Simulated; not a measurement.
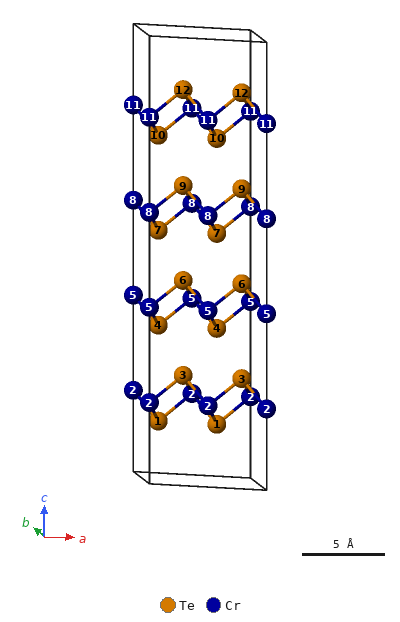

Fig. 1: The structure as given in the input (ball-and-stick view of the 2 × 1 repeat of the cell, with the vacuum cut short, seen slightly off an axis; atoms are numbered from 1 in the order of the input). Near neighbours in the crystal (not all of them lie inside the picture): Te has 3 Cr at 2.66 to 2.69 Å; Cr has 6 Te at 2.66 to 2.69 Å.

**CrTe2: geometry relaxation (part 1 of 3)**

The run: geometry relaxation of CrTe2 (slab, 12 atoms in the cell). Method and program: DFT PBE, scalar-relativistic, plane waves, PAW, spin-polarised.

The structure derives from a Materials Project entry. Figures and captions count atoms from 1; the log counts them from 0 in places.

**The input**
```yaml
crystal:
  lattice:
    - [3.7214934807, 0.0, 0.0]
    - [-1.8607467403, 3.2229078943, 0.0]
    - [0.0, 0.0, 67.8249978445]
  atoms:
    - { symbol: Te, position: [0.3333333333, 0.6666666667, 0.3438718179], spin: -0.14 }
    - { symbol: Cr, position: [0.0, 0.0, 0.3676684967], spin: 2.9 }
    - { symbol: Te, position: [0.6666666667, 0.3333333333, 0.3910291875], spin: -0.15 }
    - { symbol: Te, position: [0.3333333333, 0.6666666667, 0.4328582219], spin: -0.14 }
    - { symbol: Cr, position: [0.0, 0.0, 0.4559665551], spin: 2.82 }
    - { symbol: Te, position: [0.6666666667, 0.3333333333, 0.4790935481], spin: -0.14 }
    - { symbol: Te, position: [0.3333333333, 0.6666666667, 0.5209064519], spin: -0.14 }
    - { symbol: Cr, position: [0.0, 0.0, 0.5440334449], spin: 2.82 }
    - { symbol: Te, position: [0.6666666667, 0.3333333333, 0.5671417781], spin: -0.14 }
    - { symbol: Te, position: [0.3333333333, 0.6666666667, 0.6089708125], spin: -0.15 }
    - { symbol: Cr, position: [0.0, 0.0, 0.6323315033], spin: 2.9 }
    - { symbol: Te, position: [0.6666666667, 0.3333333333, 0.6561281821], spin: -0.14 }
  periodic: [true, true, false]
basis:
  ecutwfc: 420
kpoints:
  mp_grid: { grid: [12, 12, 1] }
hamiltonian:
  xc: pbe
scf:
  occupations: { method: gaussian, width: 0.1 }
output:
  forces: true
  stress: true
  eigenvalues: true
  populations: true
  write_density: true
  write_potential: true
  elf: true
  volumetric_format: npy
magnetization:
  spin_polarized: true
relax:
  adjacent_minimum: "off"
  f_tol: 0.005
  max_steps: 50
  cell: { stress_2d_tol: 0.02 }
```

Run on 8 threads of AMD EPYC (Zen 5), 32 GiB of memory available, shared host.

Run as:
```bash
dft run input.yaml --threads 8 --pin off --max-ram 22528MiB --backend cpu --events-out ev --progress --plain --runs-dir out
```

**Log**
```
Engine: dft, x86_64-unknown-linux-gnu
Pseudopotentials: kind: paw
Pseudopotential: Te, paw, valence charge 16, recommended cutoff 420 eV (normal), Te.paw
Pseudopotential: Cr, paw, valence charge 14, recommended cutoff 420 eV (normal), Cr.paw
Functional definition: PBE
  parameter kappa = 0.804
  parameter beta = 0.06672455060314922
  exchange = pbe_x(kappa = kappa, mu = beta*pi^2/3)
  correlation = pbe_c(beta = beta)
Crystal: 12 atoms, lattice volume = 813.495 Å³
Basis set: ecut = 420 eV, 15995 PW (Γ), exchange–correlation on 50×50×960 points (8 copies of the dense FFT grid, shifted against one another)
Bands: 118, of which v1, the nominal top of the filled ones, is band 92 counted from 1 (91 counted from 0)
Symmetry: 12 space group operations
Space group: P-3m1 (ITA 164), of the structure as read, at distance tolerance 9.3e-5 Å
Magnetic group: BNS 164.85 (UNI 1315), of the structure as read, at distance tolerance 9.3e-5 Å
k-points: 19 of 144
Non-local potential: Te, projectors of the file, l = 0: 2, l = 1: 2, l = 2: 2, l = 3: 2
Non-local potential: Cr, projectors of the file, l = 0: 3, l = 1: 2, l = 2: 3, l = 3: 1
PAW form: soft (Blöchl's): semilocal exchange-correlation on the pseudo side does not see the compensation charge
PAW one-centre angular grid: Te, 590 points (default); XC on 64 Gauss nodes
PAW one-centre angular grid: Cr, 590 points (default); XC on 64 Gauss nodes
Initial density: superposition of atomic densities (neutral atoms: chi_scale 0, normalization atom)
Starting moments: Σ|m| = 12.58 μB on 12 of 12 sites
Initial wavefunctions: pseudopotential atomic-orbital guess
Functional: x = pbe(κ = 0.804, μ = 0.2195149727645171), c = pbe(β = 0.06672455060314922)
SCF iter   1: F=—  HF=-69354.642209 eV  |F-HF|=—  |Δ(HF+E_count)|=         —  Δρ=2.33e-2 (↑2.33e-2 ↓1.79e-2)  dr2=1.33e1  dr2_m=3.23e-1  M=9.107 μB ∫|m|=11.510 μB  β_m=0.30  ethr=3.10e-3  ⟨swp⟩=14.7  Hψ=27410  notcnv=0  defer=57
Mixer restart at iter 1: flushing history
preconditioner: auto → LDOS  [metal: Δε(μ)=0.006 eV  Ē_g=7.936 eV  σ=0.100 eV  W_gap=0.03  n_scr=158 (ndim 8)  ℏωp=11.0 eV  f_vac=0.631  D(μ)=7.39/eV (n_scr^D=26)]
spin=Collinear: LDOS preconditioning applied to the charge; magnetization (m = ρ↑ − ρ↓) channel mixes plain (no charge-response kernel on spin).
SCF iter   2: F=—  HF=-69352.453744 eV  |F-HF|=—  |Δ(HF+E_count)|=    2.19e0  Δρ=1.16e-2 (↑9.47e-3 ↓1.16e-2)  dr2=3.24e0  dr2_m=1.91e-1  M=9.317 μB ∫|m|=11.870 μB  β_m=0.42  ethr=3.10e-3  ⟨swp⟩=3.6  Hψ=9286  notcnv=0  defer=580
SCF iter   3: F=—  HF=-69352.413059 eV  |F-HF|=—  |Δ(HF+E_count)|=   4.07e-2  Δρ=5.22e-3 (↑4.19e-3 ↓5.22e-3)  dr2=1.80e-1  dr2_m=1.28e-1  M=9.480 μB ∫|m|=12.276 μB  β_m=0.62  ethr=1.76e-3  ⟨swp⟩=3.0  Hψ=6670  notcnv=0  defer=580
SCF iter   4: F=—  HF=-69352.576350 eV  |F-HF|=—  |Δ(HF+E_count)|=         —  Δρ=3.21e-3 (↑3.21e-3 ↓2.50e-3)  dr2=2.85e-2  dr2_m=5.76e-2  M=9.646 μB ∫|m|=12.951 μB  β_m=0.62  ethr=9.80e-5  ⟨swp⟩=3.1  Hψ=10150  notcnv=0  defer=578
SCF iter   5: F=—  HF=-69352.567311 eV  |F-HF|=—  |Δ(HF+E_count)|=   9.04e-3  Δρ=1.32e-3 (↑1.32e-3 ↓7.26e-4)  dr2=5.01e-3  dr2_m=7.47e-3  M=9.647 μB ∫|m|=13.025 μB  β_m=0.78  ethr=1.55e-5  ⟨swp⟩=3.1  Hψ=8821  notcnv=0  defer=577
SCF iter   6: F=—  HF=-69352.565400 eV  |F-HF|=—  |Δ(HF+E_count)|=   1.91e-3  Δρ=3.14e-4 (↑3.14e-4 ↓1.67e-4)  dr2=1.93e-3  dr2_m=1.35e-4  M=9.635 μB ∫|m|=13.045 μB  β_m=0.62  ethr=2.72e-6  ⟨swp⟩=3.1  Hψ=8655  notcnv=0  defer=577
SCF iter   7: F=—  HF=-69352.564763 eV  |F-HF|=—  |Δ(HF+E_count)|=   6.36e-4  Δρ=4.77e-5 (↑2.76e-5 ↓4.77e-5)  dr2=3.08e-5  dr2_m=5.36e-6  M=9.634 μB ∫|m|=13.047 μB  β_m=0.72  ethr=1.05e-6  ⟨swp⟩=3.2  Hψ=8866  notcnv=0  defer=577
SCF iter   8: F=—  HF=-69352.564798 eV  |F-HF|=—  |Δ(HF+E_count)|=   3.50e-5  Δρ=2.05e-5 (↑2.05e-5 ↓1.37e-5)  dr2=4.96e-6  dr2_m=1.70e-6  M=9.635 μB ∫|m|=13.053 μB  β_m=0.68  ethr=1.68e-8  ⟨swp⟩=3.9  Hψ=9590  notcnv=0  defer=577
SCF iter   9: F=—  HF=-69352.564799 eV  |F-HF|=—  |Δ(HF+E_count)|=   6.44e-7  Δρ=5.87e-6 (↑5.87e-6 ↓5.28e-6)  dr2=4.37e-7  dr2_m=1.92e-7  M=9.635 μB ∫|m|=13.054 μB  β_m=0.78  ethr=2.70e-9  ⟨swp⟩=3.2  Hψ=8858  notcnv=0  defer=577
SCF iter  10: F=—  HF=-69352.564799 eV  |F-HF|=—  |Δ(HF+E_count)|=   1.94e-7  Δρ=1.80e-6 (↑1.80e-6 ↓1.74e-6)  dr2=7.39e-8  dr2_m=1.30e-8  M=9.635 μB ∫|m|=13.055 μB  β_m=0.77  ethr=2.37e-10  ⟨swp⟩=3.4  Hψ=8773  notcnv=0  defer=577
SCF iter  11: F=-69352.564799 eV  HF=-69352.564799 eV  |F-HF|=2.10e-9  |Δ(HF+E_count)|=   1.85e-8  Δρ=1.02e-6 (↑1.02e-6 ↓3.36e-7)  dr2=2.01e-8  dr2_m=1.70e-9  M=9.635 μB ∫|m|=13.055 μB  ethr=4.02e-11  ⟨swp⟩=26.8  Hψ=47958  notcnv=0
SCF 1 converged in 11 iterations: F = -69352.564799 eV  dr2 = 2.01e-8
  greatest PAW one-centre occupation: 1.000 electrons in one spin orbital (limit 2), on the Cr atom at site 7 (counted from 0), in its partial waves of l = 0
relax step   1: F+E_penalty+E_count = -69352.56479894 eV  Δ(F+E_penalty+E_count) = +0.000e0 eV  max|allowed force component| = 1.441e-1 eV/Å  Δτ_max = 0.0000 Å  P = +8.015 N/m  Ω = 813.495 Å³  fix = [c, alpha, beta]  reactions: c +0.000 N/m  (11 SCF iters, dr2 threshold 1.00e-7 eV, accepted)
Crystal: 12 atoms, lattice volume = 868.403 Å³
Basis set: ecut = 420 eV, 16907 PW (Γ), exchange–correlation on 50×50×960 points (8 copies of the dense FFT grid, shifted against one another)
Initial density: handed on by an earlier stage of this run
Starting moments: Σ|m| = 12.58 μB on 12 of 12 sites; this step starts from the density that it was given
Initial wavefunctions: those handed on with the density
iter 1 solved again at ethr=1.20e-4 eV; its pass at ethr=3.10e-3 eV (dr2=2.22e-1 eV) is discarded
SCF iter   1: F=—  HF=-69352.582650 eV  |F-HF|=—  |Δ(HF+E_count)|=         —  Δρ=6.55e-3 (↑6.55e-3 ↓4.15e-3)  dr2=2.21e-1  dr2_m=1.87e-1  M=9.947 μB ∫|m|=13.687 μB  β_m=0.30  ethr=1.20e-4  ⟨swp⟩=4.7  Hψ=26946  notcnv=0  defer=3
preconditioner: auto → LDOS  [metal: Δε(μ)=0.016 eV  Ē_g=7.562 eV  σ=0.100 eV  W_gap=0.09  n_scr=170 (ndim 8)  ℏωp=10.7 eV  f_vac=0.631  D(μ)=6.97/eV (n_scr^D=26)]
spin=Collinear: LDOS preconditioning applied to the charge; magnetization (m = ρ↑ − ρ↓) channel mixes plain (no charge-response kernel on spin).
SCF iter   2: F=—  HF=-69352.639692 eV  |F-HF|=—  |Δ(HF+E_count)|=   5.70e-2  Δρ=4.38e-3 (↑4.38e-3 ↓3.05e-3)  dr2=7.14e-2  dr2_m=9.35e-2  M=9.934 μB ∫|m|=13.669 μB  β_m=0.55  ethr=1.20e-4  ⟨swp⟩=2.1  Hψ=7037  notcnv=0  defer=8
SCF iter   3: F=—  HF=-69352.733283 eV  |F-HF|=—  |Δ(HF+E_count)|=   9.36e-2  Δρ=9.30e-4 (↑9.30e-4 ↓7.14e-4)  dr2=4.83e-3  dr2_m=4.43e-3  M=9.926 μB ∫|m|=13.671 μB  β_m=0.60  ethr=3.88e-5  ⟨swp⟩=3.0  Hψ=9717  notcnv=0  defer=30
SCF iter   4: F=—  HF=-69352.738169 eV  |F-HF|=—  |Δ(HF+E_count)|=   4.89e-3  Δρ=2.48e-4 (↑2.48e-4 ↓1.20e-4)  dr2=8.02e-4  dr2_m=1.45e-4  M=9.913 μB ∫|m|=13.653 μB  β_m=0.55  ethr=2.63e-6  ⟨swp⟩=3.0  Hψ=9055  notcnv=0  defer=35
SCF iter   5: F=—  HF=-69352.738239 eV  |F-HF|=—  |Δ(HF+E_count)|=   7.03e-5  Δρ=6.36e-5 (↑6.36e-5 ↓5.19e-5)  dr2=4.81e-5  dr2_m=2.07e-5  M=9.916 μB ∫|m|=13.658 μB  β_m=0.68  ethr=4.36e-7  ⟨swp⟩=3.0  Hψ=9292  notcnv=0  defer=35
SCF iter   6: F=—  HF=-69352.738312 eV  |F-HF|=—  |Δ(HF+E_count)|=   7.31e-5  Δρ=1.30e-5 (↑1.16e-5 ↓1.30e-5)  dr2=1.17e-6  dr2_m=9.70e-7  M=9.916 μB ∫|m|=13.658 μB  β_m=0.75  ethr=2.61e-8  ⟨swp⟩=3.0  Hψ=9658  notcnv=0  defer=33
iter 7 did not close the SCF: its close was put off until two iterations running show no level that it waits for move by more than its bar (scf_convergence_deferred on its scf_iter line)
SCF iter   7: F=-69352.738316 eV  HF=-69352.738316 eV  |F-HF|=4.00e-7  |Δ(HF+E_count)|=   3.84e-6  Δρ=8.61e-6 (↑8.61e-6 ↓3.47e-6)  dr2=7.39e-7  dr2_m=2.07e-7  M=9.916 μB ∫|m|=13.658 μB  β_m=0.78  ethr=6.34e-10  ⟨swp⟩=23.3  Hψ=51998  notcnv=0
iter 8 did not close the SCF: its close was put off until two iterations running show no level that it waits for move by more than its bar (scf_convergence_deferred on its scf_iter line)
SCF iter   8: F=-69352.738316 eV  HF=-69352.738316 eV  |F-HF|=2.17e-8  |Δ(HF+E_count)|=   2.70e-7  Δρ=1.95e-6 (↑1.95e-6 ↓1.09e-6)  dr2=6.89e-8  dr2_m=6.34e-9  M=9.916 μB ∫|m|=13.658 μB  β_m=0.72  ethr=4.02e-10  ⟨swp⟩=11.8  Hψ=34997  notcnv=0
SCF iter   9: F=-69352.738316 eV  HF=-69352.738316 eV  |F-HF|=2.85e-9  |Δ(HF+E_count)|=   2.99e-8  Δρ=6.64e-7 (↑6.64e-7 ↓3.78e-7)  dr2=1.50e-8  dr2_m=9.53e-10  M=9.916 μB ∫|m|=13.658 μB  ethr=3.75e-11  ⟨swp⟩=10.8  Hψ=30898  notcnv=0
SCF 2 converged in 9 iterations: F = -69352.738316 eV  dr2 = 1.50e-8
relax step   2: F+E_penalty+E_count = -69352.73831646 eV  Δ(F+E_penalty+E_count) = -1.735e-1 eV  max|allowed force component| = 2.617e-1 eV/Å  Δτ_max = 0.1950 Å  P = -0.184 N/m  Ω = 868.403 Å³  energy of the carried Pulay correction = -4.266e-3 eV  fix = [c, alpha, beta]  reactions: c -0.000 N/m  (9 SCF iters, dr2 threshold 1.20e-6 eV, accepted)
[... from here on the SCF iterations and repeated set-up lines of each step are left out, up to the last step ...]
SCF 3 converged in 9 iterations: F = -69352.754894 eV  dr2 = 4.73e-8
relax step   3: F+E_penalty+E_count = -69352.75489385 eV  Δ(F+E_penalty+E_count) = -1.658e-2 eV  max|allowed force component| = 1.627e-1 eV/Å  Δτ_max = 0.1906 Å  P = -1.714 N/m  Ω = 864.756 Å³  energy of the carried Pulay correction = -3.991e-3 eV  fix = [c, alpha, beta]  reactions: c -0.000 N/m  (9 SCF iters, dr2 threshold 1.20e-6 eV, accepted)
SCF 4 converged in 9 iterations: F = -69352.777797 eV  dr2 = 5.81e-9
relax step   4: F+E_penalty+E_count = -69352.77779661 eV  Δ(F+E_penalty+E_count) = -2.290e-2 eV  max|allowed force component| = 3.729e-2 eV/Å  Δτ_max = 0.0999 Å  P = +0.513 N/m  Ω = 851.602 Å³  energy of the carried Pulay correction = -2.991e-3 eV  fix = [c, alpha, beta]  reactions: c +0.000 N/m  (9 SCF iters, dr2 threshold 1.20e-6 eV, accepted)
SCF 5 converged in 9 iterations: F = -69352.780895 eV  dr2 = 1.15e-9
relax step   5: F+E_penalty+E_count = -69352.78089486 eV  Δ(F+E_penalty+E_count) = -3.098e-3 eV  max|allowed force component| = 5.667e-3 eV/Å  Δτ_max = 0.0717 Å  P = -0.044 N/m  Ω = 851.736 Å³  energy of the carried Pulay correction = -3.001e-3 eV  fix = [c, alpha, beta]  reactions: c -0.000 N/m  (9 SCF iters, dr2 threshold 8.69e-8 eV, accepted)
SCF 6 converged in 10 iterations: F = -69352.781068 eV  dr2 = 7.04e-11
relax step   6: F+E_penalty+E_count = -69352.78106807 eV  Δ(F+E_penalty+E_count) = -1.732e-4 eV  max|allowed force component| = 1.651e-2 eV/Å  Δτ_max = 0.0220 Å  P = -0.003 N/m  Ω = 851.462 Å³  energy of the carried Pulay correction = -2.980e-3 eV  fix = [c, alpha, beta]  reactions: c -0.000 N/m  (10 SCF iters, dr2 threshold 2.01e-9 eV, accepted)
SCF 7 converged in 9 iterations: F = -69352.781563 eV  dr2 = 5.05e-11
relax step   7: F+E_penalty+E_count = -69352.78156344 eV  Δ(F+E_penalty+E_count) = -4.954e-4 eV  max|allowed force component| = 3.130e-3 eV/Å  Δτ_max = 0.0190 Å  P = -0.055 N/m  Ω = 850.869 Å³  energy of the carried Pulay correction = -2.934e-3 eV  fix = [c, alpha, beta]  reactions: c -0.000 N/m  (9 SCF iters, dr2 threshold 1.70e-8 eV, accepted)
SCF 8 converged in 12 iterations: F = -69352.781917 eV  dr2 = 8.62e-13
relax step   8: F+E_penalty+E_count = -69352.78191691 eV  Δ(F+E_penalty+E_count) = -3.535e-4 eV  max|allowed force component| = 3.395e-3 eV/Å  Δτ_max = 0.0330 Å  P = -0.034 N/m  Ω = 849.477 Å³  energy of the carried Pulay correction = -2.827e-3 eV  fix = [c, alpha, beta]  reactions: c -0.000 N/m  (12 SCF iters, accepted)
SCF 9 converged in 10 iterations: F = -69352.781977 eV  dr2 = 3.05e-12
relax step   9: F+E_penalty+E_count = -69352.78197657 eV  Δ(F+E_penalty+E_count) = -5.966e-5 eV  max|allowed force component| = 2.376e-3 eV/Å  Δτ_max = 0.0078 Å  P = -0.001 N/m  Ω = 848.906 Å³  energy of the carried Pulay correction = -2.784e-3 eV  fix = [c, alpha, beta]  reactions: c -0.000 N/m  (10 SCF iters, dr2 threshold 2.97e-10 eV, accepted)
SCF 10 converged in 22 iterations: F = -69352.785012 eV  dr2 = 6.86e-13
relax step  10: F+E_penalty+E_count = -69352.78501176 eV  Δ(F+E_penalty+E_count) = -3.035e-3 eV  max|allowed force component| = 2.381e-3 eV/Å  Δτ_max = 0.0000 Å  P = +0.023 N/m  Ω = 848.906 Å³  fix = [c, alpha, beta]  reactions: c +0.000 N/m  stress off target by 2.25e-2 N/m on what of the cell is left free  SCF on the basis re-selected at this cell (its energy is not comparable with the rows above)  (22 SCF iters)
SCF 11 converged in 9 iterations: F = -69352.784994 eV  dr2 = 1.32e-11
relax step  11: F+E_penalty+E_count = -69352.78499406 eV  Δ(F+E_penalty+E_count) = +1.770e-5 eV  max|allowed force component| = 1.550e-3 eV/Å  Δτ_max = 0.0018 Å  P = +0.006 N/m  Ω = 849.187 Å³  energy of the carried Pulay correction = -2.114e-5 eV  fix = [c, alpha, beta]  reactions: c +0.000 N/m  (9 SCF iters, dr2 threshold 1.31e-10 eV, accepted)
iter 1 solved again at ethr=5.48e-7 eV; its pass at ethr=3.10e-3 eV (dr2=1.01e-3 eV) is discarded
SCF iter   1: F=—  HF=-69352.784606 eV  |F-HF|=—  |Δ(HF+E_count)|=         —  Δρ=5.96e-6 (↑5.96e-6 ↓4.22e-6)  dr2=4.26e-8  dr2_m=9.25e-9  M=9.836 μB ∫|m|=13.673 μB  β_m=0.65  ethr=5.48e-7  ⟨swp⟩=6.1  Hψ=43509  notcnv=0
eigensolver tolerance schedule: the retry pair's looser diagonalisation over-reported the residual by 23650.87 of it (diagonalisation noise at an unbounded share of the residual, at the tolerance the schedule requests for it); recorded, not acted on — ethr = c·dr2/N_el stays at c = 1.0e-1
preconditioner: auto → LDOS  [metal: Δε(μ)=0.006 eV  Ē_g=7.562 eV  σ=0.100 eV  W_gap=0.04  n_scr=34 (ndim 8)  ℏωp=10.8 eV  f_vac=0.622  D(μ)=6.89/eV (n_scr^D=26)]
spin=Collinear: LDOS preconditioning applied to the charge; magnetization (m = ρ↑ − ρ↓) channel mixes plain (no charge-response kernel on spin).
SCF iter   2: F=—  HF=-69352.784945 eV  |F-HF|=—  |Δ(HF+E_count)|=   3.39e-4  Δρ=2.14e-6 (↑2.14e-6 ↓1.55e-6)  dr2=2.97e-8  dr2_m=1.38e-9  M=9.836 μB ∫|m|=13.673 μB  β_m=0.44  ethr=2.32e-11  ⟨swp⟩=6.0  Hψ=15026  notcnv=0
SCF iter   3: F=—  HF=-69352.784963 eV  |F-HF|=—  |Δ(HF+E_count)|=   1.79e-5  Δρ=1.72e-6 (↑1.72e-6 ↓1.21e-6)  dr2=4.39e-9  dr2_m=8.73e-10  M=9.836 μB ∫|m|=13.673 μB  β_m=0.67  ethr=1.61e-11  ⟨swp⟩=3.3  Hψ=7636  notcnv=0
SCF iter   4: F=—  HF=-69352.785013 eV  |F-HF|=—  |Δ(HF+E_count)|=   4.99e-5  Δρ=2.86e-7 (↑2.86e-7 ↓1.70e-7)  dr2=4.04e-10  dr2_m=7.17e-11  M=9.836 μB ∫|m|=13.673 μB  β_m=0.63  ethr=2.39e-12  ⟨swp⟩=4.2  Hψ=9184  notcnv=0  defer=1
SCF iter   5: F=—  HF=-69352.785016 eV  |F-HF|=—  |Δ(HF+E_count)|=   3.34e-6  Δρ=4.21e-8 (↑4.21e-8 ↓3.25e-8)  dr2=1.29e-10  dr2_m=1.52e-12  M=9.836 μB ∫|m|=13.673 μB  β_m=0.71  ethr=1.00e-12  ⟨swp⟩=3.1  Hψ=6332  notcnv=0  defer=1
SCF iter   6: F=—  HF=-69352.785022 eV  |F-HF|=—  |Δ(HF+E_count)|=   5.68e-6  Δρ=9.86e-9 (↑9.86e-9 ↓7.33e-9)  dr2=3.48e-12  dr2_m=1.39e-13  M=9.836 μB ∫|m|=13.673 μB  β_m=0.69  ethr=1.00e-12  ⟨swp⟩=3.7  Hψ=7352  notcnv=0  defer=2
SCF iter   7: F=—  HF=-69352.785022 eV  |F-HF|=—  |Δ(HF+E_count)|=   1.27e-9  Δρ=4.22e-9 (↑4.22e-9 ↓2.93e-9)  dr2=3.92e-13  dr2_m=5.26e-14  M=9.836 μB ∫|m|=13.673 μB  β_m=0.76  ethr=1.00e-12  ⟨swp⟩=1.9  Hψ=5457  notcnv=0  defer=2
SCF iter   8: F=-69352.785022 eV  HF=-69352.785022 eV  |F-HF|=1.85e-9  |Δ(HF+E_count)|=  6.11e-10  Δρ=3.51e-9 (↑3.51e-9 ↓1.38e-9)  dr2=3.41e-13  dr2_m=1.33e-14  M=9.836 μB ∫|m|=13.673 μB  ethr=1.00e-12  ⟨swp⟩=16.1  Hψ=26667  notcnv=0
SCF 12 converged in 8 iterations: F = -69352.785022 eV  dr2 = 3.41e-13
relax step  12: F+E_penalty+E_count = -69352.78502193 eV  Δ(F+E_penalty+E_count) = -2.786e-5 eV  max|allowed force component| = 1.549e-3 eV/Å  Δτ_max = 0.0000 Å  P = +0.006 N/m  Ω = 849.187 Å³  fix = [c, alpha, beta]  reactions: c +0.000 N/m  stress off target by 5.88e-3 N/m on what of the cell is left free  SCF on the basis re-selected at this cell (its energy is not comparable with the rows above)  (8 SCF iters)
```

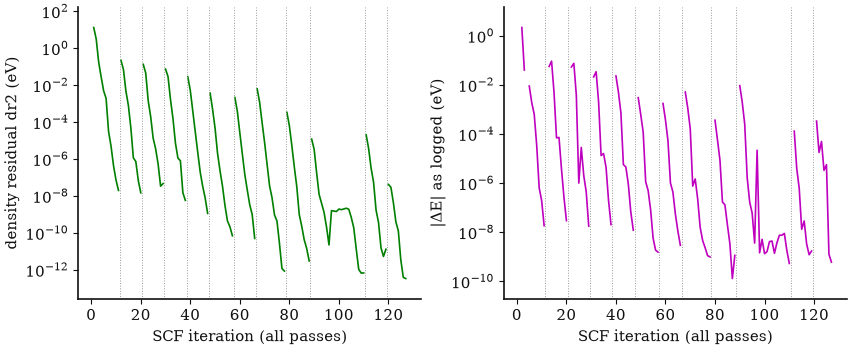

Fig. 2: Convergence of the self-consistent field: density residual dr2 and size of the energy change against the SCF iteration. The dotted lines part the SCF passes of the relaxation: geometry steps, rejected trials and re-solves on a re-selected basis. The 12 passes take 8 to 22 iterations each, 127 in all.

The PBE cell relaxation behind this (12 atoms in its input) took 4.1 min of wall time on 8 threads of AMD EPYC 9R45 (Zen 5). The machine was shared with other jobs. The program was a development build.
